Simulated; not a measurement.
# CH7ClSi: geometry relaxation

CH7ClSi, SMILES [SiH4].CCl, computed with RKS PBE-D4/def2-SVP.

Figures and captions count atoms from 1; the log counts them from 0 in places.

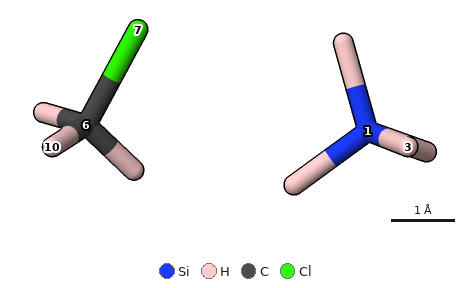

**Figure 1.** The starting structure (stick view, seen at a tilt; atoms are numbered from 1 in the order of the input).

### Results in brief

| quantity | value |
| --- | --- |
| outcome | converged |
| total energy | −21532.5188 eV |
| mean-field energy | −21532.3698 eV |
| dispersion energy | −0.1491 eV |
| SCF solution under orbital rotations | stable |
| largest force (length of the vector) at the end | 0.011 eV/Å |
| dipole moment | 1.86 D |
| hardware | 4 threads of INTEL XEON PLATINUM @ 2.10GHz, 23 GiB of memory available, shared host |
| wall time | 8.5 s (CPU time 26 s) |
| peak memory | 0.14 GiB |

### Input
```yaml
crystal:
  periodic: [false, false, false]
  atoms:
    - {symbol: Si, position_ang: [-0.001000, -0.026000, -2.255800]}
    - {symbol: H, position_ang: [-1.204800, -0.462400, -2.960600]}
    - {symbol: H, position_ang: [1.148100, -0.122100, -3.152800]}
    - {symbol: H, position_ang: [0.217600, -0.910000, -1.111000]}
    - {symbol: H, position_ang: [-0.165400, 1.349100, -1.801600]}
    - {symbol: C, position_ang: [-0.005700, -0.099500, 2.327600]}
    - {symbol: Cl, position_ang: [0.074300, 1.468900, 1.495900]}
    - {symbol: H, position_ang: [-0.372500, -0.838000, 1.621500]}
    - {symbol: H, position_ang: [-0.683700, -0.004100, 3.169900]}
    - {symbol: H, position_ang: [0.993000, -0.355900, 2.666900]}
basis:
  gaussian: {orbitals: def2-SVP}
hamiltonian: {xc: pbe, dispersion: d4}
relax: {f_tol: 0.03, max_steps: 250}
```

Launch command:
```bash
dft run in.yaml --threads 4 --pin off --events-out ev --progress --plain --max-ram 9574MiB
```

### Output
```
Functional definition: PBE
  name "PBE"
  cite "Perdew, Burke & Ernzerhof, Phys. Rev. Lett. 77, 3865 (1996) doi:10.1103/PhysRevLett.77.3865"
  parent pbe
  parameter kappa = 0.804
  parameter beta = 0.06672455060314922
  exchange = pbe_x(kappa = kappa, mu = beta*pi^2/3)
  correlation = pbe_c(beta = beta)
955 factors; their error is unknown
mean field evaluation 1: about -21527.5129 eV, gradient 4.2e1 eV
mean field evaluation 2: about -21522.3951 eV, gradient 5.9e1 eV
mean field evaluation 4: about -21532.2814 eV, gradient 1.6e0 eV
mean field evaluation 8: about -21532.2308 eV, gradient 3.5e-2 eV
mean field -21532.23084032 eV, -791.2948883115 hartree, gradient 2.9e-5 eV, S^2 0.000000; 0 other end points of the search recorded, 0 dependent functions left out
the calculation of the forces begins
reference -21532.23087908 eV, -791.2948897361 hartree; 22, 22 occupied and 63, 63 virtual orbitals, 955 factors
relax step   1: F+E_penalty+E_count = -21532.36152003 eV  Δ(F+E_penalty+E_count) = +0.000e0 eV  max|allowed force component| = 7.716e-1 eV/Å  Δτ_max = 0.0000 Å  (23 SCF iters, accepted)
these checks for a lower state are left out or cut short: starts, cluster_reference, orbital_swaps, neighbouring_geometries, increment
955 factors; their error is unknown
mean field evaluation 16: about -21532.3710 eV, gradient 1.5e-2 eV
mean field -21532.31149094 eV, -791.2978521670 hartree, gradient 9.4e-6 eV, S^2 0.000000; 0 other end points of the search recorded, 0 dependent functions left out
[... from here on the field's lines of each further geometry are left out, up to the last ...]
relax step   2: F+E_penalty+E_count = -21532.44691343 eV  Δ(F+E_penalty+E_count) = -8.539e-2 eV  max|allowed force component| = 2.025e-1 eV/Å  Δτ_max = 0.0876 Å  (25 SCF iters, accepted)
relax step   3: F+E_penalty+E_count = -21532.45414957 eV  Δ(F+E_penalty+E_count) = -7.236e-3 eV  max|allowed force component| = 1.196e-1 eV/Å  Δτ_max = 0.1360 Å  (25 SCF iters, accepted)
relax step   4: F+E_penalty+E_count = -21532.45617528 eV  Δ(F+E_penalty+E_count) = -2.026e-3 eV  max|allowed force component| = 7.534e-2 eV/Å  Δτ_max = 0.0620 Å  (25 SCF iters, accepted)
relax step   5: F+E_penalty+E_count = -21532.45652273 eV  Δ(F+E_penalty+E_count) = -3.474e-4 eV  max|allowed force component| = 6.792e-2 eV/Å  Δτ_max = 0.0094 Å  (21 SCF iters, accepted)
relax step   6: F+E_penalty+E_count = -21532.45987437 eV  Δ(F+E_penalty+E_count) = -3.352e-3 eV  max|allowed force component| = 5.109e-2 eV/Å  Δτ_max = 0.1655 Å  (25 SCF iters, accepted)
relax step   7: F+E_penalty+E_count = -21532.46241392 eV  Δ(F+E_penalty+E_count) = -2.540e-3 eV  max|allowed force component| = 1.307e-1 eV/Å  Δτ_max = 0.0998 Å  (26 SCF iters, accepted)
relax step   8: F+E_penalty+E_count = -21532.46562537 eV  Δ(F+E_penalty+E_count) = -3.211e-3 eV  max|allowed force component| = 2.413e-1 eV/Å  Δτ_max = 0.1331 Å  (25 SCF iters, accepted)
relax step   9: F+E_penalty+E_count = -21532.47558332 eV  Δ(F+E_penalty+E_count) = -9.958e-3 eV  max|allowed force component| = 1.587e-1 eV/Å  Δτ_max = 0.0794 Å  (26 SCF iters, accepted)
relax step  10: F+E_penalty+E_count = -21532.49114715 eV  Δ(F+E_penalty+E_count) = -1.556e-2 eV  max|allowed force component| = 1.716e-1 eV/Å  Δτ_max = 0.1967 Å  (25 SCF iters, accepted)
relax step  11: F+E_penalty+E_count = -21532.50008092 eV  Δ(F+E_penalty+E_count) = -8.934e-3 eV  max|allowed force component| = 3.066e-1 eV/Å  Δτ_max = 0.1959 Å  (24 SCF iters, accepted)
relax step  12: F+E_penalty+E_count = -21532.50966726 eV  Δ(F+E_penalty+E_count) = -9.586e-3 eV  max|allowed force component| = 2.522e-1 eV/Å  Δτ_max = 0.1150 Å  (26 SCF iters, accepted)
relax step  13: F+E_penalty+E_count = -21532.51676705 eV  Δ(F+E_penalty+E_count) = -7.100e-3 eV  max|allowed force component| = 1.405e-1 eV/Å  Δτ_max = 0.1127 Å  (26 SCF iters, accepted)
relax step  14: F+E_penalty+E_count = -21532.51873526 eV  Δ(F+E_penalty+E_count) = -1.968e-3 eV  max|allowed force component| = 1.578e-2 eV/Å  Δτ_max = 0.0344 Å  (26 SCF iters, accepted)
the calculation of the forces begins
reference -21532.36977519 eV, -791.2999940737 hartree; 22, 22 occupied and 63, 63 virtual orbitals, 955 factors
relax step  15: F+E_penalty+E_count = -21532.51879475 eV  Δ(F+E_penalty+E_count) = -5.949e-5 eV  max|allowed force component| = 9.484e-3 eV/Å  Δτ_max = 0.0310 Å  (26 SCF iters, accepted)
```

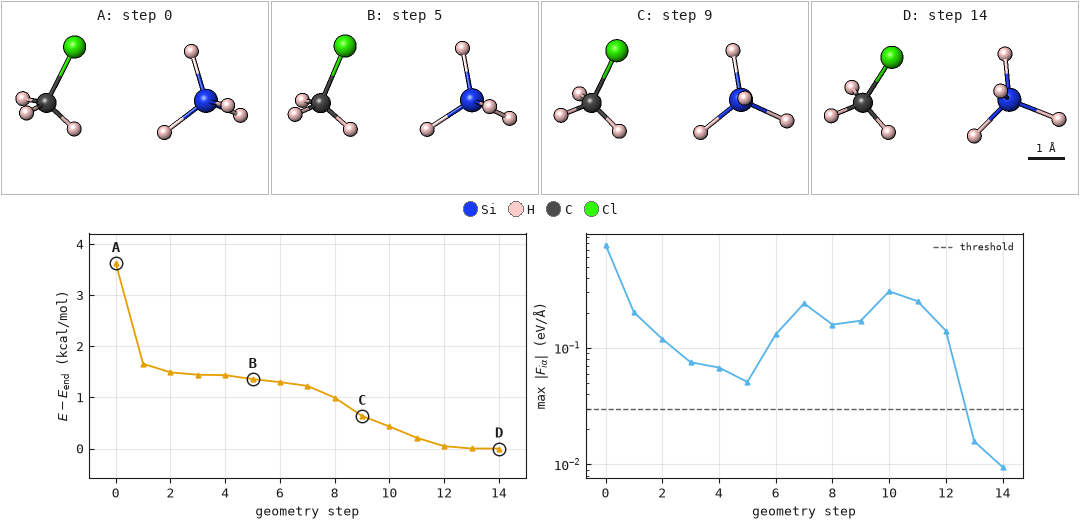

**Figure 2.** Frames of the relaxation (ball-and-stick view, seen at a tilt) above the curves, on which the letters mark them (the first geometry is step 0 here and step 1 in the log).

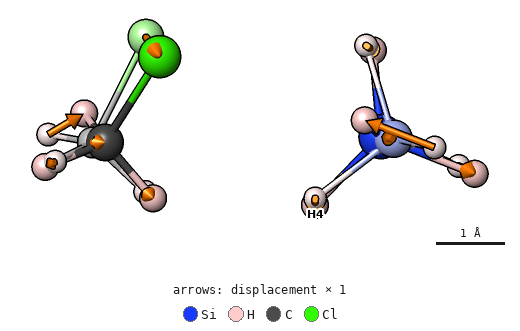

**Figure 3.** Start (faint) and end (solid) with the displacements as orange arrows, at true length (ball-and-stick view, seen at a tilt). The two geometries are laid on each other by the best rigid fit. H3 moves most after the best rigid fit: 1.12 Å. Largest moves by element: H 1.12 Å, Cl 0.93 Å, Si 0.31 Å, C 0.27 Å. Among the contacts that change: Si1–H2 1.462 → 1.505 Å, Si1–H3 1.461 → 1.500 Å, C6–H10 1.085 → 1.105 Å, C6–Cl7 1.777 → 1.792 Å. Over 14 geometry steps the energy falls by 3.63 kcal/mol. Largest force component: 0.77 eV/Å at the start, 0.0095 eV/Å at the end. (Atoms are counted from 1 in the order of the input.)

```
955 factors; their error is unknown
mean field -21532.36973767 eV, -791.2999926949 hartree, gradient 7.9e-6 eV, S^2 0.000000; 1 other end points of the search recorded, 0 dependent functions left out
the calculation of the forces begins
reference -21532.36977519 eV, -791.2999940737 hartree; 22, 22 occupied and 63, 63 virtual orbitals, 955 factors
Total energy: -21532.51883227 eV, -791.3054718203 hartree
Atom 0 at    -0.218622    -0.005367    -2.014402 Å, force    -0.004145     0.007572     0.001837 eV/Å
Atom 1 at    -0.720140    -0.561562    -3.320146 Å, force    -0.001668    -0.009484    -0.006222 eV/Å
Atom 2 at     1.253547     0.258125    -2.130204 Å, force     0.008037    -0.000340    -0.002630 eV/Å
Atom 3 at    -0.479135    -1.024343    -0.939371 Å, force    -0.000821    -0.004371    -0.002513 eV/Å
Atom 4 at    -0.960587     1.262927    -1.711213 Å, force    -0.003378     0.004038     0.001587 eV/Å
Atom 5 at     0.166862    -0.088718     2.105059 Å, force    -0.000996    -0.003439     0.000338 eV/Å
Atom 6 at     0.895871     1.194290     1.088159 Å, force     0.002012     0.001397     0.008058 eV/Å
Atom 7 at    -0.152071    -0.922005     1.451834 Å, force     0.001722     0.002778     0.001658 eV/Å
Atom 8 at    -0.706906     0.328322     2.638318 Å, force    -0.000273     0.002632     0.001063 eV/Å
Atom 9 at     0.921081    -0.441669     2.831966 Å, force    -0.000489    -0.000782    -0.003176 eV/Å
Dipole moment:    -0.107120    -0.210455     0.306345 e Å
```

### Trajectory as extended XYZ (Å, eV, eV/Å), 15 frames, from step=1 to step=15
```
10
Properties=species:S:1:pos:R:3:forces:R:3 step=1 energy=-21532.36152
Si   -0.0010   -0.0260   -2.2558   -0.0038  -0.0228   0.0918
H    -1.2048   -0.4624   -2.9606   -0.6582  -0.2320  -0.4071
H     1.1481   -0.1221   -3.1528    0.6337  -0.0471  -0.5106
H     0.2176   -0.9100   -1.1110    0.1154  -0.4633   0.6169
H    -0.1654    1.3491   -1.8016   -0.0924   0.7716   0.2373
C    -0.0057   -0.0995    2.3276    0.0142   0.4363  -0.2430
Cl    0.0743    1.4689    1.4959    0.0234   0.3880  -0.2119
H    -0.3725   -0.8380    1.6215   -0.2115  -0.5436  -0.3738
H    -0.6837   -0.0041    3.1699   -0.4095  -0.0352   0.5513
H     0.9930   -0.3559    2.6669    0.5886  -0.2519   0.2490
10
Properties=species:S:1:pos:R:3:forces:R:3 step=2 energy=-21532.44691
Si   -0.0056   -0.0232   -2.1945   -0.0039   0.0168   0.0227
H    -1.2295   -0.4660   -2.9231   -0.1836  -0.0733  -0.1064
H     1.1649   -0.1210   -3.1132    0.1826  -0.0218  -0.1330
H     0.2157   -0.9211   -1.0241    0.0260  -0.1261   0.1590
H    -0.1736    1.3834   -1.7426   -0.0289   0.2025   0.0483
C    -0.0023   -0.0960    2.2685    0.0088   0.0895  -0.0527
Cl    0.0922    1.4691    1.4128    0.0130   0.1164  -0.0380
H    -0.3500   -0.8658    1.5633   -0.0487  -0.1409  -0.1021
H    -0.7093   -0.0026    3.1062   -0.1138  -0.0047   0.1370
H     0.9974   -0.3569    2.6468    0.1484  -0.0584   0.0653
10
Properties=species:S:1:pos:R:3:forces:R:3 step=3 energy=-21532.45415
Si   -0.0186   -0.0336   -2.2152    0.0006  -0.0073  -0.0169
H    -1.2513   -0.4874   -2.9506    0.0217   0.0045   0.0109
H     1.1681   -0.1398   -3.1352   -0.0198   0.0002   0.0210
H     0.1999   -0.9352   -1.0308   -0.0081   0.0254  -0.0015
H    -0.1912    1.3891   -1.7732   -0.0001  -0.0156   0.0101
C     0.0072   -0.0860    2.2805   -0.0479  -0.0658   0.0258
Cl    0.1455    1.5333    1.5203   -0.0142  -0.0758   0.0159
H    -0.2823   -0.8280    1.5064    0.0484   0.1117   0.0961
H    -0.7641   -0.0508    3.0785    0.0960   0.0100  -0.1196
H     0.9869   -0.3614    2.7193   -0.0766   0.0127  -0.0418
10
Properties=species:S:1:pos:R:3:forces:R:3 step=4 energy=-21532.45617
Si   -0.0240   -0.0249   -2.2068   -0.0064  -0.0075  -0.0121
H    -1.2471   -0.5002   -2.9433    0.0130   0.0007   0.0015
H     1.1734   -0.1530   -3.1080   -0.0056  -0.0037   0.0089
H     0.1796   -0.8891   -0.9947   -0.0009  -0.0028   0.0117
H    -0.2035    1.4070   -1.8048   -0.0060   0.0182   0.0095
C     0.0121   -0.0948    2.2728   -0.0267  -0.0528  -0.0083
Cl    0.1588    1.5171    1.5017   -0.0071  -0.0449   0.0096
H    -0.2637   -0.8412    1.5001    0.0294   0.0753   0.0678
H    -0.7704   -0.0543    3.0565    0.0569   0.0069  -0.0679
H     0.9847   -0.3666    2.7265   -0.0465   0.0104  -0.0206
10
Properties=species:S:1:pos:R:3:forces:R:3 step=5 energy=-21532.45652
Si   -0.0254   -0.0250   -2.2013   -0.0063  -0.0061  -0.0103
H    -1.2460   -0.5024   -2.9402    0.0116   0.0004   0.0003
H     1.1745   -0.1537   -3.0990   -0.0043  -0.0035   0.0080
H     0.1756   -0.8872   -0.9874   -0.0008  -0.0037   0.0113
H    -0.2070    1.4073   -1.8016   -0.0062   0.0177   0.0083
C     0.0132   -0.0949    2.2667   -0.0253  -0.0467  -0.0040
Cl    0.1630    1.5188    1.5005   -0.0055  -0.0409   0.0073
H    -0.2606   -0.8389    1.4915    0.0268   0.0679   0.0608
H    -0.7716   -0.0557    3.0479    0.0520   0.0057  -0.0625
H     0.9841   -0.3684    2.7228   -0.0418   0.0093  -0.0193
10
Properties=species:S:1:pos:R:3:forces:R:3 step=6 energy=-21532.45987
Si   -0.0567   -0.0114   -2.1277    0.0018  -0.0160  -0.0301
H    -1.2128   -0.5466   -2.9341    0.0466   0.0145   0.0322
H     1.2069   -0.1534   -2.9367   -0.0448   0.0233   0.0390
H     0.0803   -0.8269   -0.8702   -0.0232   0.0186  -0.0468
H    -0.2998    1.4337   -1.8001    0.0072  -0.0463  -0.0120
C     0.0379   -0.1062    2.1947    0.0242   0.0029   0.0511
Cl    0.2633    1.5013    1.4370    0.0099  -0.0067   0.0187
H    -0.1981   -0.8415    1.4035   -0.0027  -0.0145  -0.0021
H    -0.7943   -0.0517    2.9223    0.0310   0.0044  -0.0278
H     0.9731   -0.3974    2.7112   -0.0499   0.0197  -0.0222
10
Properties=species:S:1:pos:R:3:forces:R:3 step=7 energy=-21532.46241
Si   -0.0844   -0.0137   -2.1112    0.0150  -0.0059  -0.0088
H    -1.1861   -0.5801   -2.9757    0.0904   0.0391   0.0501
H     1.2311   -0.1267   -2.8457   -0.1125   0.0187   0.0690
H    -0.0060   -0.8180   -0.8385   -0.0148   0.0245  -0.0963
H    -0.3775    1.4276   -1.7973    0.0074  -0.0803  -0.0320
C     0.0602   -0.1059    2.1725    0.0455   0.0357   0.1307
Cl    0.3628    1.5031    1.4433    0.0109  -0.0226   0.0185
H    -0.1396   -0.8269    1.3599   -0.0049  -0.0477  -0.0164
H    -0.8173   -0.0406    2.8460    0.0703   0.0016  -0.0483
H     0.9566   -0.4187    2.7467   -0.1074   0.0369  -0.0666
10
Properties=species:S:1:pos:R:3:forces:R:3 step=8 energy=-21532.46563
Si   -0.1164   -0.0108   -2.1135    0.0451  -0.0396  -0.0588
H    -1.1394   -0.5952   -3.0679    0.1428   0.0849   0.1133
H     1.2530   -0.0625   -2.7640   -0.2067   0.0199   0.1132
H    -0.0988   -0.8475   -0.8566   -0.0108   0.0489  -0.1239
H    -0.4792    1.4134   -1.7835    0.0130  -0.1169  -0.0462
C     0.0843   -0.1051    2.1799    0.0245   0.0484   0.2276
Cl    0.4844    1.4665    1.4033   -0.0134  -0.1142   0.0794
H    -0.0860   -0.8508    1.3804    0.0028  -0.0163   0.0448
H    -0.8379    0.0130    2.7944    0.2413  -0.0114  -0.1586
H     0.9358   -0.4210    2.8275   -0.2386   0.0964  -0.1906
10
Properties=species:S:1:pos:R:3:forces:R:3 step=9 energy=-21532.47558
Si   -0.1316   -0.0104   -2.1047    0.0337  -0.0200  -0.0670
H    -1.1057   -0.5936   -3.1059    0.1143   0.0520   0.0934
H     1.2584   -0.0219   -2.7030   -0.1587   0.0127   0.0826
H    -0.1419   -0.8675   -0.8645   -0.0189   0.0327  -0.0865
H    -0.5396    1.3988   -1.7736    0.0118  -0.0800  -0.0199
C     0.0958   -0.1043    2.1757    0.0119   0.0493   0.1241
Cl    0.5503    1.4357    1.3714   -0.0037  -0.0704   0.0503
H    -0.0678   -0.8689    1.3934   -0.0062  -0.0184   0.0304
H    -0.8370    0.0501    2.7586    0.1443  -0.0126  -0.0925
H     0.9189   -0.4181    2.8528   -0.1285   0.0548  -0.1148
10
Properties=species:S:1:pos:R:3:forces:R:3 step=10 energy=-21532.49115
Si   -0.1610   -0.0059   -2.0780    0.0277  -0.0924  -0.0900
H    -0.9928   -0.6079   -3.1944    0.1099   0.1244   0.1204
H     1.2804    0.0731   -2.5322   -0.1716   0.0018   0.0856
H    -0.2709   -0.9219   -0.8868    0.0208   0.0310  -0.0489
H    -0.6723    1.3624   -1.7237   -0.0054  -0.0644  -0.0563
C     0.1190   -0.0972    2.1528   -0.0438   0.0335  -0.0517
Cl    0.6718    1.3779    1.2894   -0.0207  -0.0943   0.0345
H    -0.0878   -0.8907    1.4083   -0.0012   0.0555   0.0253
H    -0.8016    0.1383    2.7215    0.0563   0.0012  -0.0429
H     0.9151   -0.4281    2.8430    0.0280   0.0036   0.0240
10
Properties=species:S:1:pos:R:3:forces:R:3 step=11 energy=-21532.50008
Si   -0.1918   -0.0136   -2.0438    0.1043   0.0380  -0.2533
H    -0.8934   -0.5825   -3.2734    0.1724   0.0765   0.2806
H     1.2874    0.1561   -2.3549   -0.3066  -0.0374   0.0777
H    -0.3590   -0.9698   -0.8899   -0.0229   0.0364  -0.0928
H    -0.8098    1.3222   -1.7223    0.0401  -0.1095   0.0009
C     0.1415   -0.0942    2.1324   -0.0697   0.0697  -0.0842
Cl    0.7868    1.3074    1.2045   -0.0570  -0.1529   0.0738
H    -0.1004   -0.9115    1.4239   -0.0004   0.0855   0.0321
H    -0.7720    0.2215    2.6763    0.1034  -0.0226  -0.0688
H     0.9106   -0.4355    2.8472    0.0362   0.0163   0.0341
10
Properties=species:S:1:pos:R:3:forces:R:3 step=12 energy=-21532.50967
Si   -0.2052    0.0044   -2.0301    0.1038  -0.0801  -0.1349
H    -0.8177   -0.5916   -3.2874    0.0967   0.1372   0.1769
H     1.2798    0.2096   -2.2588   -0.2522  -0.0185   0.0477
H    -0.4183   -0.9871   -0.9151    0.0080   0.0485  -0.0350
H    -0.8786    1.3108   -1.7031    0.0305  -0.0922  -0.0498
C     0.1526   -0.0968    2.1199   -0.0303   0.0905  -0.0506
Cl    0.8408    1.2403    1.1283   -0.0545  -0.1367   0.1090
H    -0.1117   -0.9356    1.4472   -0.0060   0.0545   0.0223
H    -0.7522    0.2730    2.6445    0.1076  -0.0381  -0.0700
H     0.9104   -0.4271    2.8546   -0.0034   0.0348  -0.0156
10
Properties=species:S:1:pos:R:3:forces:R:3 step=13 energy=-21532.51677
Si   -0.2237   -0.0127   -2.0285    0.0003   0.0100  -0.0173
H    -0.7395   -0.5512   -3.3331   -0.0164  -0.0185  -0.0440
H     1.2490    0.2301   -2.1524    0.0516   0.0068   0.0064
H    -0.4918   -1.0386   -0.9659   -0.0031  -0.0216   0.0506
H    -0.9420    1.2629   -1.7114   -0.0259   0.0352   0.0190
C     0.1734   -0.0796    2.1127   -0.0466  -0.1405   0.1373
Cl    0.9027    1.2299    1.1423    0.0160   0.0551  -0.0764
H    -0.1186   -0.9115    1.4440    0.0355   0.0272  -0.0098
H    -0.7229    0.3033    2.6355    0.0129   0.0398  -0.0177
H     0.9134   -0.4326    2.8567   -0.0242   0.0067  -0.0481
10
Properties=species:S:1:pos:R:3:forces:R:3 step=14 energy=-21532.51874
Si   -0.2209   -0.0075   -2.0247    0.0010   0.0018   0.0023
H    -0.7311   -0.5621   -3.3281    0.0004  -0.0013  -0.0004
H     1.2527    0.2475   -2.1468    0.0018   0.0018   0.0014
H    -0.4809   -1.0265   -0.9495    0.0004   0.0006   0.0024
H    -0.9540    1.2648   -1.7157   -0.0016   0.0006   0.0003
C     0.1687   -0.0876    2.1141   -0.0088   0.0101  -0.0158
Cl    0.8984    1.2093    1.1151    0.0057  -0.0019  -0.0057
H    -0.1371   -0.9166    1.4494   -0.0040  -0.0021   0.0080
H    -0.7136    0.3206    2.6405    0.0022  -0.0094   0.0046
H     0.9175   -0.4419    2.8456    0.0028  -0.0003   0.0028
10
Properties=species:S:1:pos:R:3:forces:R:3 step=15 energy=-21532.51879
Si   -0.2186   -0.0054   -2.0144   -0.0041   0.0076   0.0018
H    -0.7201   -0.5616   -3.3201   -0.0017  -0.0095  -0.0062
H     1.2535    0.2581   -2.1302    0.0080  -0.0003  -0.0026
H    -0.4791   -1.0243   -0.9394   -0.0008  -0.0044  -0.0025
H    -0.9606    1.2629   -1.7112   -0.0034   0.0040   0.0016
C     0.1669   -0.0887    2.1051   -0.0010  -0.0034   0.0003
Cl    0.8959    1.1943    1.0882    0.0020   0.0014   0.0081
H    -0.1521   -0.9220    1.4518    0.0017   0.0028   0.0017
H    -0.7069    0.3283    2.6383   -0.0003   0.0026   0.0011
H     0.9211   -0.4417    2.8320   -0.0005  -0.0008  -0.0032
```

Hardware used: 4 threads of Intel Xeon Platinum 8581C. The machine was shared, and the program was a development build.
